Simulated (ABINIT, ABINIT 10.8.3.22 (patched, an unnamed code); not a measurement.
# Li3OBr (Pm-3m): changed settings of a GW run in ABINIT

A base run on Li3OBr (Pm-3m), then changed inputs.

Calculated with ABINIT 10.8.3.22 (patched build); LDA and many-body steps on it, plane waves.

**1. Starting point**

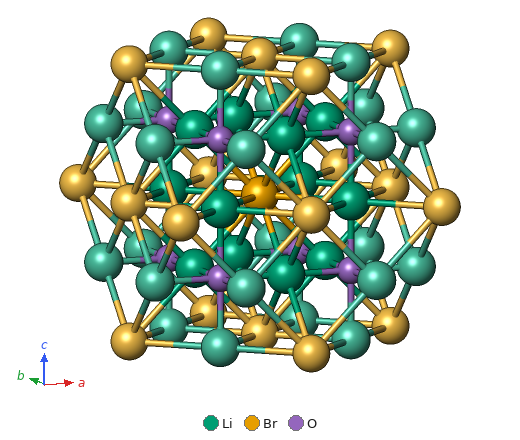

The starting structure, seen slightly off an axis (lithium teal, bromine orange, oxygen purple). Some periodic images of atoms are drawn too.

The cell and positions are those that the Materials Project relaxed with its own functionals (PBE, PBE+U or r2SCAN), kept fixed.

**2. Screening, 2×2×2 mesh, 51 bands, screening to 114.3 eV**

This step: ABINIT 10.8.3.22 (patched build); RPA screening on LDA, plane waves, norm-conserving pseudopotentials.

The RPA dielectric matrix is built and inverted for each q.

The input, run.abi:

```
acell 3*1.0 Angstrom
rprim 
  3.948643000000 0.000000000000 0.000000000000
  0.000000000000 3.948643000000 0.000000000000
  0.000000000000 0.000000000000 3.948643000000
ntypat 3
znucl 3 35 8
natom 5
typat 1 1 1 2 3
xred 
  0.500000000000 0.000000000000 0.000000000000
  0.000000000000 0.000000000000 0.500000000000
  0.000000000000 0.500000000000 0.000000000000
  0.500000000000 0.500000000000 0.500000000000
  0.000000000000 0.000000000000 0.000000000000
pp_dirpath "pseudos"
pseudos "Li.upf, Br.upf, O.upf"
ecut 36
ngkpt 2 2 2
nshiftk 1
shiftk 0 0 0
kptopt 1
chksymbreak 0
istwfk *1
occopt 1
irdwfk 1
optdriver 3
nband 51
ecuteps 4.2
inclvkb 2
awtr 1
symchi 1
indata_prefix "in"
outdata_prefix "out"
tmpdata_prefix "tmp"
```

Started as:

```
$ abinit run.abi > log
```

What it wrote:

```text
.Version 10.8.3.22 of ABINIT. v10.8.2 released Aug 2026.

 Symmetries : space group Pm -3 m (#221); Bravais cP (primitive cubic)
[... echo of the input left out ...]
== DATASET  1 ==================================================================
-   mpi_nproc: 1, omp_nthreads: -1 (-1 if OMP is not activated)

--- !DatasetInfo
iteration_state: {dtset: 1, }
dimensions: {natom: 5, nkpt: 4, mband: 51, nsppol: 1, nspinor: 1, nspden: 1, mpw: 4337, }
cutoff_energies: {ecut:  36.0, pawecutdg:  -1.0, }
electrons: {nelect:   2.20000000E+01, charge:   0.00000000E+00, occopt:   1.00000000E+00, tsmear:   1.00000000E-02, }

 SCREENING: Calculation of the susceptibility and dielectric matrices

 Based on a program developped by R.W. Godby, V. Olevano, G. Onida, and L. Reining.
 Incorporated in ABINIT by V. Olevano, G.-M. Rignanese, and M. Torrent.
.Using double precision arithmetic ; gwpc =  8

[... cell and pseudopotentials left out ...]
--------------------------------------------------------------------------------

 ==== K-mesh for the wavefunctions ====
 Number of points in the irreducible wedge :     4
[... list of points left out ...]
 Together with 48 symmetry operations and time-reversal symmetry
 yields     8 points in the full Brillouin Zone.

 ==== Q-mesh for the screening function ====
 Number of points in the irreducible wedge :     4
[... list of points left out ...]
 Together with 48 symmetry operations and time-reversal symmetry
 yields     8 points in the full Brillouin Zone.

 setmesh: FFT mesh size selected  =    27x   27x   27
          total number of points  =        19683

 vcoul_init : cutoff-mode = AUXILIARY_FUNCTION
 q-points for optical limit:   1
     1)      0.000010    0.000020    0.000030

- screening: taking advantage of time-reversal symmetry
- Maximum band index for partially occupied states nbvw = 11
- Remaining bands to be divided among processors   nbcw = 40
- Number of bands treated by each node ~40

 Number of electrons calculated from density =   22.0000; Expected =   22.0000
 average of density, n =  0.052952
 r_s =    1.6520
 omega_plasma =   22.1971 [eV]

 calculating chi0 at frequencies [eV] :
  1    0.000000E+00    0.000000E+00
  2    0.000000E+00    2.219713E+01

--------------------------------------------------------------------------------
  q-point number  1        q = ( 0.000000, 0.000000, 0.000000) [r.l.u.]
--------------------------------------------------------------------------------
[... chi0 elements left out ...]
 For q-point:  0.000010 0.000020 0.000030
  dielectric constant =   4.4573
  dielectric constant without local fields =   5.0064

  Average fulfillment of the sum rule on Im[epsilon] for q-point    1 :     49.18  [%]
[... wings left out ...]
  q-point number  2        q = ( 0.500000, 0.000000, 0.000000) [r.l.u.]
--------------------------------------------------------------------------------
[... chi0 elements left out ...]
  Average fulfillment of the sum rule on Im[epsilon] for q-point    2 :     59.79  [%]

 [... 2 further q-points ...]
```

The job ended after 6.4 s (1 MPI rank of Arm Neoverse V2, shared host; peak memory 0.17 GiB).

This step gave:

| Property | Result |
| --- | --- |
| ε∞ with local fields, on this mesh, along the program's q direction | 4.457 |
| the same without local fields | 5.006 |
| plasma frequency | 22.20 eV |
| plane waves in the screening matrix | 171 |

Local fields lower ε∞ by 11 %. On a Γ-centred mesh this coarse the value itself is usually too large, while a short band sum pulls it down.

**3. Base**

The self-energy is evaluated for the states that the input lists, and the levels follow from it, in one-shot runs by the linearised quasiparticle equation.

This step: G0W0 on LDA, plane waves, norm-conserving pseudopotentials.

Changes to run.abi since step 2:

```diff
@@ -26,8 +26,17 @@
 irdwfk 1
-optdriver 3
+optdriver 4
 nband 51
+gwcalctyp 0
+ecutsigx 36
+symsigma 1
+nkptgw 2
+kptgw 
+  0.5000000000 0.5000000000 0.0000000000
+  0.0000000000 0.0000000000 0.0000000000
+bdgw 
+  10 13
+  9 14
 ecuteps 4.2
-inclvkb 2
-awtr 1
-symchi 1
+irdscr 1
+ppmodel 1
 indata_prefix "in"
```

Started as:

```
$ abinit run.abi > log
```

What it wrote:

```text
.Version 10.8.3.22 of ABINIT. v10.8.2 released Aug 2026.

 Symmetries : space group Pm -3 m (#221); Bravais cP (primitive cubic)
[... echo of the input left out ...]
== DATASET  1 ==================================================================
-   mpi_nproc: 1, omp_nthreads: -1 (-1 if OMP is not activated)

--- !DatasetInfo
iteration_state: {dtset: 1, }
dimensions: {natom: 5, nkpt: 4, mband: 51, nsppol: 1, nspinor: 1, nspden: 1, mpw: 4337, }
cutoff_energies: {ecut:  36.0, pawecutdg:  -1.0, }
electrons: {nelect:   2.20000000E+01, charge:   0.00000000E+00, occopt:   1.00000000E+00, tsmear:   1.00000000E-02, }

 SIGMA: Calculation of the GW corrections

 Based on a program developped by R.W. Godby, V. Olevano, G. Onida, and L. Reining.
 Incorporated in ABINIT by V. Olevano, G.-M. Rignanese, and M. Torrent.
.Using double precision arithmetic ; gwpc =  8

[... cell and pseudopotentials left out ...]
--------------------------------------------------------------------------------

 ==== K-mesh for the wavefunctions ====
 Number of points in the irreducible wedge :     4
[... list of points left out ...]
 Together with 48 symmetry operations and time-reversal symmetry
 yields     8 points in the full Brillouin Zone.

 ==== Q-mesh for screening function ====
 Number of points in the irreducible wedge :     4
[... list of points left out ...]
 Together with 48 symmetry operations and time-reversal symmetry
 yields     8 points in the full Brillouin Zone.

 vcoul_init : cutoff-mode = AUXILIARY_FUNCTION
 q-points for optical limit:   1
     1)      0.000010    0.000020    0.000030
 setmesh: FFT mesh size selected  =    45x   45x   45
          total number of points  =        91125

 Number of electrons calculated from density =   22.0000; Expected =   22.0000
 average of density, n =  0.052952
 r_s =    1.6520
 omega_plasma =   22.1971 [eV]

 === KS Band Gaps ===
  >>>> For spin  1
   Minimum direct gap =   4.2527 [eV], located at k-point      :   0.5000  0.5000  0.0000
   Fundamental gap    =   4.2527 [eV], Top of valence bands at :   0.5000  0.5000  0.0000
                                       Bottom of conduction at :   0.5000  0.5000  0.0000
 SIGMA fundamental parameters:
 PLASMON POLE MODEL  1
 number of plane-waves for SigmaX                 4337
 number of plane-waves for SigmaC and W            171
 number of plane-waves for wavefunctions          4337
 number of bands                                    51
 number of independent spin polarizations            1
 number of spinorial components                      1
 number of k-points in IBZ                           4
 number of q-points in IBZ                           4
 number of symmetry operations                      48
 number of k-points in BZ                            8
 number of q-points in BZ                            8
 number of frequencies for dSigma/dE                 9
 frequency step for dSigma/dE [eV]                0.25
 number of omega for Sigma on real axis              0
 max omega for Sigma on real axis  [eV]           0.00
 zcut for avoiding poles [eV]                     0.10

 EPSILON^-1 parameters (SCR file):
 dimension of the eps^-1 matrix on file            171
 dimension of the eps^-1 matrix used               171
 number of plane-waves for wavefunctions          4337
 number of bands                                    51
 number of q-points in IBZ                           4
 number of frequencies                               2
 number of real frequencies                          1
 number of imag frequencies                          1

 matrix elements of self-energy operator (all in [eV])

 Perturbative Calculation

--- !SelfEnergy_ee
iteration_state: {dtset: 1, }
kpoint     : [   0.500,    0.500,    0.000, ]
spin       : 1
KS_gap     :    4.253
QP_gap     :    5.981
Delta_QP_KS:    1.728
data: !SigmaeeData |
     Band     E0 <VxcDFT>   SigX SigC(E0)      Z dSigC/dE  Sig(E)    E-E0       E
       10   1.879 -17.936 -22.847   4.383   0.771  -0.297 -18.343  -0.407   1.473
       11   1.879 -17.936 -22.847   4.383   0.771  -0.297 -18.343  -0.407   1.473
       12   6.132  -8.594  -3.577  -3.440   0.838  -0.193  -7.272   1.322   7.454
       13   7.831 -10.111  -5.108  -3.367   0.833  -0.201  -8.749   1.362   9.193

--- !SelfEnergy_ee
iteration_state: {dtset: 1, }
kpoint     : [   0.000,    0.000,    0.000, ]
spin       : 1
KS_gap     :    4.876
QP_gap     :    6.636
Delta_QP_KS:    1.760
data: !SigmaeeData |
     Band     E0 <VxcDFT>   SigX SigC(E0)      Z dSigC/dE  Sig(E)    E-E0       E
        9   1.464 -16.850 -21.555   4.106   0.776  -0.288 -17.315  -0.465   0.999
       10   1.464 -16.850 -21.555   4.106   0.776  -0.288 -17.315  -0.465   0.999
       11   1.464 -16.850 -21.555   4.106   0.776  -0.288 -17.315  -0.465   0.999
       12   6.340 -10.237  -5.215  -3.465   0.831  -0.203  -8.942   1.295   7.635
       13   8.012  -8.680  -3.736  -3.475   0.836  -0.196  -7.452   1.228   9.240
       14   8.012  -8.680  -3.736  -3.475   0.836  -0.196  -7.452   1.228   9.240

== END DATASET(S) ==============================================================
================================================================================

 -outvars: echo values of variables after computation  --------
           etotal      0.0000000000E+00
            nband          51
             nkpt           4
          spgroup         221
 [... the other variables as echoed above ...]

 Calculation completed.
```

It took 5.4 s on 1 MPI rank; peak memory 0.19 GiB.

Numbers from this step:

- G0W0 gap on the points computed: 5.981 eV
- starting gap on the mesh: 4.253 eV
- k of the valence top: 0.5, 0.5, 0
- k of the conduction bottom: 0.5, 0.5, 0
- Z at the valence top: 0.771
- Z at the conduction bottom: 0.838
- least direct G0W0 gap on the computed points: 5.981 eV

The gap on the mesh goes from 4.25 eV to 5.98 eV, a correction of +1.73 eV.

**4. Broadening of the poles**

Changes to run.abi since step 3:

```diff
@@ -41,2 +41,3 @@
 ppmodel 1
+zcut 0.01 eV
 indata_prefix "in"
```

Started as:

```
$ abinit run.abi > log
```

What it wrote:

```text
.Version 10.8.3.22 of ABINIT. v10.8.2 released Aug 2026.

 Symmetries : space group Pm -3 m (#221); Bravais cP (primitive cubic)
[... echo of the input left out ...]
== DATASET  1 ==================================================================
-   mpi_nproc: 1, omp_nthreads: -1 (-1 if OMP is not activated)

--- !DatasetInfo
iteration_state: {dtset: 1, }
dimensions: {natom: 5, nkpt: 4, mband: 51, nsppol: 1, nspinor: 1, nspden: 1, mpw: 4337, }
cutoff_energies: {ecut:  36.0, pawecutdg:  -1.0, }
electrons: {nelect:   2.20000000E+01, charge:   0.00000000E+00, occopt:   1.00000000E+00, tsmear:   1.00000000E-02, }

 SIGMA: Calculation of the GW corrections

 Based on a program developped by R.W. Godby, V. Olevano, G. Onida, and L. Reining.
 Incorporated in ABINIT by V. Olevano, G.-M. Rignanese, and M. Torrent.
.Using double precision arithmetic ; gwpc =  8

[... cell and pseudopotentials left out ...]
--------------------------------------------------------------------------------

 ==== K-mesh for the wavefunctions ====
 Number of points in the irreducible wedge :     4
[... list of points left out ...]
 Together with 48 symmetry operations and time-reversal symmetry
 yields     8 points in the full Brillouin Zone.

 ==== Q-mesh for screening function ====
 Number of points in the irreducible wedge :     4
[... list of points left out ...]
 Together with 48 symmetry operations and time-reversal symmetry
 yields     8 points in the full Brillouin Zone.

 vcoul_init : cutoff-mode = AUXILIARY_FUNCTION
 q-points for optical limit:   1
     1)      0.000010    0.000020    0.000030
 setmesh: FFT mesh size selected  =    45x   45x   45
          total number of points  =        91125

 Number of electrons calculated from density =   22.0000; Expected =   22.0000
[...]
number of omega for Sigma on real axis              0
 max omega for Sigma on real axis  [eV]           0.00
 zcut for avoiding poles [eV]                     0.01

 EPSILON^-1 parameters (SCR file):
 dimension of the eps^-1 matrix on file            171
 dimension of the eps^-1 matrix used               171
 number of plane-waves for wavefunctions          4337
 number of bands                                    51
 number of q-points in IBZ                           4
 number of frequencies                               2
 number of real frequencies                          1
 number of imag frequencies                          1

 matrix elements of self-energy operator (all in [eV])

 Perturbative Calculation

--- !SelfEnergy_ee
iteration_state: {dtset: 1, }
kpoint     : [   0.500,    0.500,    0.000, ]
spin       : 1
KS_gap     :    4.253
QP_gap     :    5.981
Delta_QP_KS:    1.728
data: !SigmaeeData |
     Band     E0 <VxcDFT>   SigX SigC(E0)      Z dSigC/dE  Sig(E)    E-E0       E
       10   1.879 -17.936 -22.847   4.383   0.771  -0.297 -18.343  -0.407   1.473
       11   1.879 -17.936 -22.847   4.383   0.771  -0.297 -18.343  -0.407   1.473
       12   6.132  -8.594  -3.577  -3.440   0.838  -0.193  -7.272   1.322   7.454
[...]
--- !SelfEnergy_ee
iteration_state: {dtset: 1, }
kpoint     : [   0.000,    0.000,    0.000, ]
spin       : 1
KS_gap     :    4.876
QP_gap     :    6.636
Delta_QP_KS:    1.760
data: !SigmaeeData |
     Band     E0 <VxcDFT>   SigX SigC(E0)      Z dSigC/dE  Sig(E)    E-E0       E
[...]
13   8.012  -8.680  -3.736  -3.475   0.836  -0.196  -7.452   1.228   9.240
       14   8.012  -8.680  -3.736  -3.475   0.836  -0.196  -7.452   1.228   9.240

== END DATASET(S) ==============================================================
================================================================================

 -outvars: echo values of variables after computation  --------
           etotal      0.0000000000E+00
            nband          51
             nkpt           4
          spgroup         221
 [... the other variables as echoed above ...]

 Calculation completed.
```

Wall time 5.4 s (1 MPI rank); peak memory 0.19 GiB.

This step gave:

```yaml
g0w0_gap_on_the_points_computed: 5.981 eV
starting_gap_on_the_mesh: 4.253 eV
k_of_the_valence_top: 0.5, 0.5, 0
k_of_the_conduction_bottom: 0.5, 0.5, 0
z_at_the_valence_top: 0.771
z_at_the_conduction_bottom: 0.838
least_direct_g0w0_gap_on_the_computed_points: 5.981 eV
```

Against G0W0 in ABINIT (2×2×2 mesh, 51 bands, screening to 114.3 eV, Godby-Needs plasmon pole), the gap moves by +0.000 eV.

**5. Side by side**

Times are wall times on 1 MPI rank of Arm Neoverse V2, shared host, good to a factor of about two. A run's time includes the screening step that it read.

| run | mesh | bands | screening cutoff (eV) | DFT gap (eV) | gap on the mesh (eV) | direct (eV) | ε∞ used | time |
| --- | --- | --- | --- | --- | --- | --- | --- | --- |
| base | 2×2×2 | 51 | 114.3 | 4.253 | 5.981 | 5.981 | 4.46 | 12 s |
| broadening of the poles | 2×2×2 | 51 | 114.3 | 4.253 | 5.981 | 5.981 | 4.46 | 12 s |

**6. Results**

* base: 5.981 eV
* broadening of the poles: 5.981 eV
* known limits: not at the basis limit; no spin-orbit coupling; coarse k mesh

**Reading.** Broadening of the poles: no change against base (keys changed: zcut). Bands and cutoff are finite, so the gap is not at the basis limit. The miss can reach some tenths of an eV and take either sign; the mesh is an error of its own. In the G0W0 runs levels were corrected at 2 k points alone, so a gap called «on the mesh» is the least over those, and an edge elsewhere would be missed. The 2×2×2 mesh is coarse for this cell, which bears on the long-range parts of exchange and screening. The many-body steps are scalar-relativistic: spin-orbit coupling is not in them.

[Paths, hosts, dates, memory and timing lines, banners, echoed tables and standing remarks are left out of the program output.]

[Logs are printed without paths, hosts, clocks, repeated set-up lines and the standing remarks that a program may print on its own settings, such as how far it seeks lower states.]

[Runs of the session that timed out or met a known fault of the program may be left out.]

[Hosts, paths, dates, database ids (printed as entryN), source tags and the programs' standing remarks are cut or masked in the printed files.]

[G0W0 gaps are taken among the corrected bands and points alone; a level outside them can change the order at an edge.]

[Where the unnamed code stands beside ABINIT at settings called matched, ABINIT's density can come from a denser mesh and the files from another edition; pairs whose starting gaps differed by over 0.03 eV were left out, so agreement reads better than it is.]
